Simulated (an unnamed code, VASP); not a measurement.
# Cross-check of SbAs between VASP and the unnamed code

Wanted: the spread between two codes on one cell, functional and k mesh. The cell comes out of the VASP series on this material, whose earlier steps may have relaxed, scaled or displaced it; both programs get it as it stands.

Method: plane waves, with VASP 6.6.1 beside it; relaxation of cell and atoms at PBEsol, spin-orbit coupling, in the unnamed code.

## Step 1: The structure

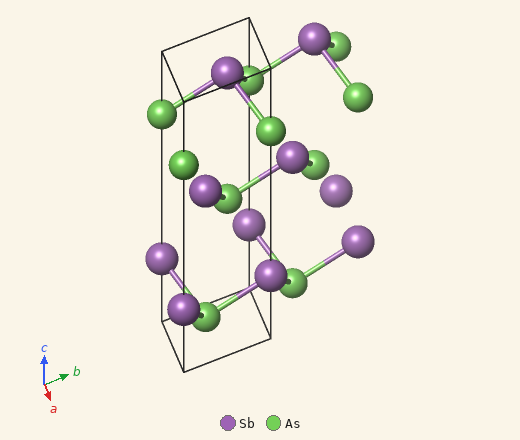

The starting structure, seen from a free direction (antimony purple, arsenic green). 1×2×1 cells are drawn. This picture shows the conventional cell, with its axes. Bonds to atoms that aren't drawn are left out. Some periodic images of atoms are drawn too.

Structure file:

```cif
data_structure
_symmetry_space_group_name_H-M 'R3m:H'
_symmetry_Int_Tables_number 160
_cell_length_a 4.0547
_cell_length_b 4.0547
_cell_length_c 10.6289
_cell_angle_alpha 90.000
_cell_angle_beta 90.000
_cell_angle_gamma 120.000
_cell_volume 151.34
loop_
_atom_site_label
_atom_site_type_symbol
_atom_site_symmetry_multiplicity
_atom_site_Wyckoff_symbol
_atom_site_fract_x
_atom_site_fract_y
_atom_site_fract_z
_atom_site_occupancy
Sb1 Sb 3 a 0.00000 0.00000 0.23281 1
As1 As 3 a 0.66667 0.33333 0.10052 1
```

## Step 2: unnamed code: relaxation of cell and atoms, PBEsol, spin-orbit coupling

The unnamed code runs on its fully relativistic PAW (standard-fr) files.

The relaxed volume is the usual yardstick between codes: its relative difference is about their pressure difference at one cell divided by the bulk modulus.

Contents of input.yaml:

```yaml
crystal:
  lattice:
    - [2.0273604935, 1.1704971267, 3.5429657089]
    - [-2.0273604935, 1.1704971267, 3.5429657089]
    - [0.0, -2.3409942533, 3.5429657089]
  atoms:
    - { symbol: Sb, position: [0.7671886796, 0.7671886796, 0.7671886796] }
    - { symbol: As, position: [0.2328133204, 0.2328133204, 0.2328133204] }
hamiltonian:
  xc: pbesol
  pseudopotentials: { kind: paw_fr }
magnetization:
  noncollinear: true
  spin_orbit: true
kpoints:
  mp_grid: { grid: [6, 6, 6] }
scf:
  occupations: { method: gaussian, width: 0.03 }
relax:
  f_tol: 0.01
  max_steps: 60
  cell: { stress_tol: 0.05 }
output:
  forces: true
  stress: true
  write_density: true
  write_potential: true
  elf: true
  volumetric_format: npy
```

On the command line:

```bash
$ dft run input.yaml --threads 4 --pin off --max-ram 9216MiB --backend cpu --events-out ev --progress --plain --runs-dir out
```

Numbers of over 12 decimals in the logs are rounded to 6 here.

The log of the run:

```text
Engine: dft, aarch64-unknown-linux-gnu
Pseudopotentials: kind: paw_fr
Pseudopotential: Sb, paw_fr, valence charge 15, recommended cutoff 420 eV (normal), Sb.paw#standard-fr
Pseudopotential: As, paw_fr, valence charge 15, recommended cutoff 420 eV (normal), As.paw#standard-fr
Functional definition: PBEsol
  exchange = pbesol_x
  correlation = pbesol_c
non-collinear run that drives no moment, with spin-orbit: no starting moment large enough to seed its density (crystal.atoms[].spin), no starting occupations that ask for one, no magnetisation constraint and no magnetic field, so the semilocal B_xc is pinned to zero
Crystal: 2 atoms, lattice volume = 50.445 Å³
Basis set: ecut = 420 eV, 977 PW (Γ), exchange–correlation on 60×60×60 points (8 copies of the dense FFT grid, shifted against one another)
Bands: 38, of which v1, the nominal top of the filled ones, is band 30 counted from 1 (29 counted from 0)
Symmetry: 6 space group operations + 6 with time reversal
Magnetic group: BNS 160.66 (UNI 1296), of the structure as read, at distance tolerance 3.7e-5 Å
k-points: 32 of 216 (time reversal used)
Projection manifold: j_resolved (fully-relativistic pseudo-atomic orbitals)
Non-local potential: Sb, projectors of the file, l = 0: 2, l = 1: 4, l = 2: 4, l = 3: 4
Non-local potential: As, projectors of the file, l = 0: 2, l = 1: 4, l = 2: 6, l = 3: 2
PAW form: soft (Blöchl's): semilocal exchange-correlation on the pseudo side does not see the compensation charge
PAW frozen core: Sb, regenerated for the run's functional, and the local potential with it (the file was generated under x = pbe(κ = 0.804, μ = 0.219515), c = pbe(β = 0.066725))
PAW frozen core: As, regenerated for the run's functional, and the local potential with it (the file was generated under x = pbe(κ = 0.804, μ = 0.219515), c = pbe(β = 0.066725))
PAW one-centre angular grid: Sb, 590 points (default); XC on 64 Gauss nodes
PAW one-centre angular grid: As, 590 points (default); XC on 64 Gauss nodes
Initial density: superposition of atomic densities (chi_scale 0.1, normalization cell, long waves kept (reshape's long-wave potential 0.00 eV rms))
Initial wavefunctions: pseudopotential atomic-orbital guess
Functional: x = pbesol(κ = 0.804, μ = 0.123457), c = pbesol(β = 0.046)
SCF iter   1: F=—  HF=-11223.655898 eV  |F-HF|=—  |Δ(HF+E_count)|=         —  Δρ=1.86e-2  dr2=1.35e-1  dr2_m=0.00e0 (ungated)  ethr=3.10e-3  |M|=0.00e0 ∫|m|=0.00e0 μB  |m|>n=0.0e0 m-floor=0.0e0 τ_xc=0.0e0  β_m=0.30  ⟨swp⟩=9.8  Hψ=6344  notcnv=0
preconditioner: auto → Kerker (q_TF=auto, 2.502 Å⁻¹)  [metal: Δε(μ)=0.010 eV  Ē_g=9.450 eV  σ=0.030 eV  W_gap=0.19  n_scr=14 (ndim 8)  ℏωp=16.5 eV  f_vac=0.000  D(μ)=1.01/eV (n_scr^D=8)]
spin=Noncollinear: Kerker preconditioning applied to the charge; magnetization (m_x, m_y, m_z) channels mix plain (no charge-response kernel on spin).
SCF iter   2: F=—  HF=-11223.647190 eV  |F-HF|=—  |Δ(HF+E_count)|=   8.71e-3  Δρ=1.46e-2  dr2=8.53e-2  dr2_m=0.00e0 (ungated)  ethr=4.51e-4  |M|=0.00e0 ∫|m|=0.00e0 μB  |m|>n=0.0e0 m-floor=0.0e0 τ_xc=0.0e0  β_m=0.60  ⟨swp⟩=1.2  Hψ=1487  notcnv=0  defer=22
SCF iter   3: F=—  HF=-11223.634095 eV  |F-HF|=—  |Δ(HF+E_count)|=   1.31e-2  Δρ=2.09e-3  dr2=2.61e-3  dr2_m=0.00e0 (ungated)  ethr=2.84e-4  |M|=0.00e0 ∫|m|=0.00e0 μB  |m|>n=0.0e0 m-floor=0.0e0 τ_xc=0.0e0  β_m=0.71  ⟨swp⟩=2.8  Hψ=1588  notcnv=0  defer=42
SCF iter   4: F=—  HF=-11223.633776 eV  |F-HF|=—  |Δ(HF+E_count)|=   3.18e-4  Δρ=9.61e-4  dr2=7.18e-4  dr2_m=0.00e0 (ungated)  ethr=8.69e-6  |M|=0.00e0 ∫|m|=0.00e0 μB  |m|>n=0.0e0 m-floor=0.0e0 τ_xc=0.0e0  β_m=0.85  ⟨swp⟩=2.9  Hψ=2286  notcnv=0  defer=78
SCF iter   5: F=—  HF=-11223.633849 eV  |F-HF|=—  |Δ(HF+E_count)|=   7.25e-5  Δρ=3.54e-4  dr2=1.04e-4  dr2_m=0.00e0 (ungated)  ethr=2.39e-6  |M|=0.00e0 ∫|m|=0.00e0 μB  |m|>n=0.0e0 m-floor=0.0e0 τ_xc=0.0e0  β_m=0.88  ⟨swp⟩=2.8  Hψ=2079  notcnv=0  defer=78
SCF iter   6: F=—  HF=-11223.633855 eV  |F-HF|=—  |Δ(HF+E_count)|=   6.02e-6  Δρ=1.27e-4  dr2=1.15e-5  dr2_m=0.00e0 (ungated)  ethr=3.45e-7  |M|=0.00e0 ∫|m|=0.00e0 μB  |m|>n=0.0e0 m-floor=0.0e0 τ_xc=0.0e0  β_m=0.80  ⟨swp⟩=2.0  Hψ=2100  notcnv=0  defer=78
SCF iter   7: F=—  HF=-11223.633849 eV  |F-HF|=—  |Δ(HF+E_count)|=   6.04e-6  Δρ=4.49e-5  dr2=1.16e-6  dr2_m=0.00e0 (ungated)  ethr=3.85e-8  |M|=0.00e0 ∫|m|=0.00e0 μB  |m|>n=0.0e0 m-floor=0.0e0 τ_xc=0.0e0  β_m=0.86  ⟨swp⟩=2.0  Hψ=2100  notcnv=0  defer=78
SCF iter   8: F=-11223.633849 eV  HF=-11223.633849 eV  |F-HF|=8.64e-9  |Δ(HF+E_count)|=   1.44e-7  Δρ=8.23e-6  dr2=2.94e-8  dr2_m=0.00e0 (ungated)  ethr=3.33e-10  |M|=0.00e0 ∫|m|=0.00e0 μB  |m|>n=0.0e0 m-floor=0.0e0 τ_xc=0.0e0  ⟨swp⟩=6.4  Hψ=7058  notcnv=0
SCF 1 converged in 8 iterations: F = -11223.633849 eV  dr2 = 2.94e-8
  greatest PAW one-centre occupation: 0.999 electrons in one spin orbital (limit 2), on the As atom at site 1 (counted from 0), in its partial waves of l = 2
relax step   1: F+E_penalty+E_count = -11223.63384906 eV  Δ(F+E_penalty+E_count) = +0.000e0 eV  max|allowed force component| = 5.595e-2 eV/Å  Δτ_max = 0.0000 Å  P = -0.227 GPa  Ω = 50.445 Å³  (8 SCF iters, dr2 threshold 1.00e-7 eV, accepted)
[...]
relax step   2: F+E_penalty+E_count = -11223.63379106 eV  Δ(F+E_penalty+E_count) = +5.801e-5 eV  max|allowed force component| = 6.435e-2 eV/Å  Δτ_max = 0.0095 Å  P = +0.241 GPa  Ω = 50.328 Å³  energy of the carried Pulay correction = +2.417e-5 eV  (5 SCF iters, dr2 threshold 1.96e-7 eV, rejected (line search))
[...]
relax step   3: F+E_penalty+E_count = -11223.63416131 eV  Δ(F+E_penalty+E_count) = -3.122e-4 eV  max|allowed force component| = 1.246e-3 eV/Å  Δτ_max = 0.0044 Å  P = +0.010 GPa  Ω = 50.383 Å³  energy of the carried Pulay correction = +1.292e-5 eV  (8 SCF iters, accepted)
[...]
relax step   4: F+E_penalty+E_count = -11223.63415212 eV  Δ(F+E_penalty+E_count) = +9.186e-6 eV  max|allowed force component| = 1.245e-3 eV/Å  Δτ_max = 0.0000 Å  P = +0.010 GPa  Ω = 50.383 Å³  stress off target by 1.70e-2 GPa  SCF on the basis re-selected at this cell (its energy is not comparable with the rows above)  (4 SCF iters)
basis re-selected at this cell: Δ(F+E_penalty+E_count) = +9.186e-6 eV, ΔP = +0.000 GPa vs the last step (what re-selecting the basis moved, of the pressure what is left beyond the Pulay correction that the steps carried, after the strain that the cell walked since its last selection, with what the two solves' SCF thresholds leave and, on support functions, any second-order correction that the steps lacked; it is no m [...]
SCF converged after 4 iterations
Magnetization: |M| = 0.0000 μB,  M = (+0.0000, +0.0000, +0.0000) μB
Absolute magnetization: 0.0000 μB (∫|m|)
  site 0: m = (+0.0000, +0.0000, +0.0000) μB, |m| = 0.0000 μB  (R = 1.12 Å)
  site 1: m = (+0.0000, +0.0000, +0.0000) μB, |m| = 0.0000 μB  (R = 1.12 Å)
Free energy (F): -11223.634152 eV
Harris-Foulkes:  -11223.634152 eV  (|F-HF|=3.64e-12)
Internal energy: -11223.633686 eV  (E = F + TS)
E sigma→0 (E₀):  -11223.633919 eV
Entropy (-TS):   -0.000467 eV (-0.233 meV/atom)
Fermi energy:    10.564977 eV
--- Per-component energies (eV) ---
  E_band       = -395.695892
  E_kinetic    = 310.331639
  E_local      = -3245.596427  (includes V_loc(G=0)·N_el)
  E_nonlocal   = -303.741901
  E_hartree    = 1640.786463
  E_xc         = -216.595721
  E_vxc        = -176.236195  (∫ρ·V_xc dr)
  E_paw        = -6294.819769  (= ΣΔE_a)
  E_vpaw       = -262.025947  (= ΣTr[D̂ρ^β])
  E_aug_tail   = 0.000006  (compensation charges beyond the density's cutoff)
  E_ewald      = -3115.303185
  E_core_change = 1.305209  (= ΣΔE_core)
  E_smearing   = -0.000467  (= −TS)
  E_closure    = 0.000000  (closes the sum)
  Σ components = -11223.634152   (vs F -11223.634152, Δ=0.00e0)
--- Forces (eV/Å), atoms counted from 1 ---
  atom   1  Sb     0.00000000     0.00000000     0.00124495
  atom   2  As    -0.00000000    -0.00000000    -0.00124492
  max |Σ_I F_I| component: 2.76e-8 eV/Å
--- Stress (GPa, compression-positive) ---
        0.006085      -0.000000      -0.000000
       -0.000000       0.006085       0.000000
       -0.000000       0.000000       0.016955
  P = ⅓ Tr σ = 0.0097 GPa (0.097 kbar)
--- Band table (eV; the first three rows and the last of 32) ---
  k-point 0: bands = [... 26 lower, 8.6447, 8.6447, 8.7968, 8.7968, 12.7131, 12.7131, 13.5187, 13.5187, ... 4 higher]
  k-point 1: bands = [... 26 lower, 8.6065, 8.6207, 9.0650, 9.1378, 12.3565, 12.3588, 12.8211, 12.9557, ... 4 higher]
  k-point 2: bands = [... 26 lower, 8.4876, 8.5054, 9.5474, 9.6827, 11.1078, 11.3683, 11.5368, 11.6600, ... 4 higher]
  k-point 31: bands = [... 26 lower, 9.1840, 9.1840, 9.8635, 9.8635, 10.7386, 10.7386, 11.0954, 11.0954, ... 4 higher]
--- Relaxed structure (3 steps of the walk, 2 accepted, 1 SCFs on fresh bases) ---
  F+E_penalty+E_count = -11223.63415212 eV   max|allowed force component| = 1.245e-3 eV/Å   (the final SCF, on the basis selected at the relaxed cell)
  cell:  # Å, volume = 50.3826 Å³
    - [2.025969, 1.169694, 3.543436]
    - [-2.025969, 1.169694, 3.543436]
    - [0, -2.339387, 3.543436]
  atoms:
    - { symbol: Sb, position: [0.767607, 0.767607, 0.767607] }
    - { symbol: As, position: [0.232395, 0.232395, 0.232395] }
```

The job ended after 12 s (4 threads of Arm Neoverse V2, shared host; peak memory 0.61 GiB; 45 s of CPU time).

## Step 3: VASP: relaxation of cell and atoms, PBEsol, spin-orbit coupling

The same cell, functional, mesh and smearing now go to VASP, with its own data sets and cutoff.

Lines of VASP's logs that name or quote its potential files are left out.

Contents of INCAR:

```
SYSTEM = SbAs
PREC = Accurate
ENCUT = 450
EDIFF = 1E-06
NELM = 100
ISMEAR = 0
SIGMA = 0.03
LREAL = .FALSE.
ALGO = Normal
GGA = PS
LNONCOLLINEAR = .TRUE.
MAGMOM = 0 0 0 0 0 0
NBANDS = 22
GGA_COMPAT = .FALSE.
LASPH = .TRUE.
LSORBIT = .TRUE.
LORBIT = 11
LWAVE = .FALSE.
LCHARG = .FALSE.
KPAR = 2
IBRION = 2
NSW = 50
ISIF = 3
EDIFFG = -0.01
```

Contents of POSCAR:

```
SbAs
1.0
    2.0273604935      1.1704971267      3.5429657089
   -2.0273604935      1.1704971267      3.5429657089
    0.0000000000     -2.3409942533      3.5429657089
Sb As
1 1
Direct
    0.7671886796      0.7671886796      0.7671886796
    0.2328133204      0.2328133204      0.2328133204
```

Contents of KPOINTS:

```
Automatic mesh
0
Gamma
6 6 6
0 0 0
```

The projector-augmented-wave data sets are Sb and As (PBE family, release 64).

On the command line:

```bash
$ mpirun -np 2 vasp_ncl
```

The log of the run:

```text
[banner, memory and clock lines left out]
running    2 mpi-ranks, on    1 nodes
 distrk:  each k-point on    1 cores,    2 groups
 distr:  one band on    1 cores,    1 groups

 POSCAR found type information on POSCAR SbAs
 POSCAR found :  2 types and       2 ions
|                                                                             |
|               ----> ADVICE to this user running VASP <----                  |
|                                                                             |
|     You enforced a specific xc type in the INCAR file but a different       |
|     [... a line on the potential file left out ...]
|     I HOPE YOU KNOW WHAT YOU ARE DOING!                                     |
|                                                                             |

 LDA part: xc-table for (Slater+PW92), standard interpolation
 POSCAR, INCAR and KPOINTS ok, starting setup
 FFT: planning ... GRIDC
 FFT: planning ... GRID_SOFT
 FFT: planning ... GRID
 WAVECAR not read
 entering main loop
       N       E                     dE             d eps       ncg     rms          rms(c)
DAV:   1     0.335076590151E+02    0.33508E+02   -0.32774E+03  2464   0.659E+02
DAV:   2    -0.731887104068E+01   -0.40827E+02   -0.38879E+02  3254   0.123E+02
DAV:   3    -0.984312310072E+01   -0.25243E+01   -0.24982E+01  3032   0.320E+01
DAV:   4    -0.986615688576E+01   -0.23034E-01   -0.23024E-01  2794   0.356E+00
DAV:   5    -0.986638361815E+01   -0.22673E-03   -0.22673E-03  2860   0.388E-01    0.336E+00
DAV:   6    -0.980554598214E+01    0.60838E-01   -0.89152E-02  2716   0.156E+00    0.206E+00
DAV:   7    -0.979994932001E+01    0.55967E-02   -0.25963E-02  2812   0.860E-01    0.924E-01
DAV:   8    -0.979858313276E+01    0.13662E-02   -0.92309E-04  2734   0.201E-01    0.427E-01
DAV:   9    -0.979839001898E+01    0.19311E-03   -0.51820E-04  2722   0.130E-01    0.425E-02
DAV:  10    -0.979839173137E+01   -0.17124E-05   -0.73623E-05  2670   0.553E-02    0.250E-02
DAV:  11    -0.979839204993E+01   -0.31856E-06   -0.88072E-06  2866   0.206E-02
   1 F= -.97983920E+01 E0= -.97981579E+01  d E =-.979839E+01  mag=     0.0000     0.0000    -0.0000
 curvature:   0.00 expect dE= 0.000E+00 dE for cont linesearch  0.000E+00
 trial: gam= 0.00000 g(F)=  0.840E-06 g(S)=  0.100E-04 ort = 0.000E+00 (trialstep = 0.100E+01)
 search vector abs. value=  0.108E-04
 reached required accuracy - stopping structural energy minimisation
```

(Part 1 of 2 ends here.)

[Lines on the potential files, build, host, timing and source positions are cut from VASP's logs without a mark.]

[Logs are printed without paths, hosts, clocks, repeated set-up lines and the standing remarks that a program may print on its own settings, such as how far it seeks lower states.]

[Hosts, paths, dates, database ids (printed as entryN), source tags and the programs' standing remarks are cut or masked in the printed files.]
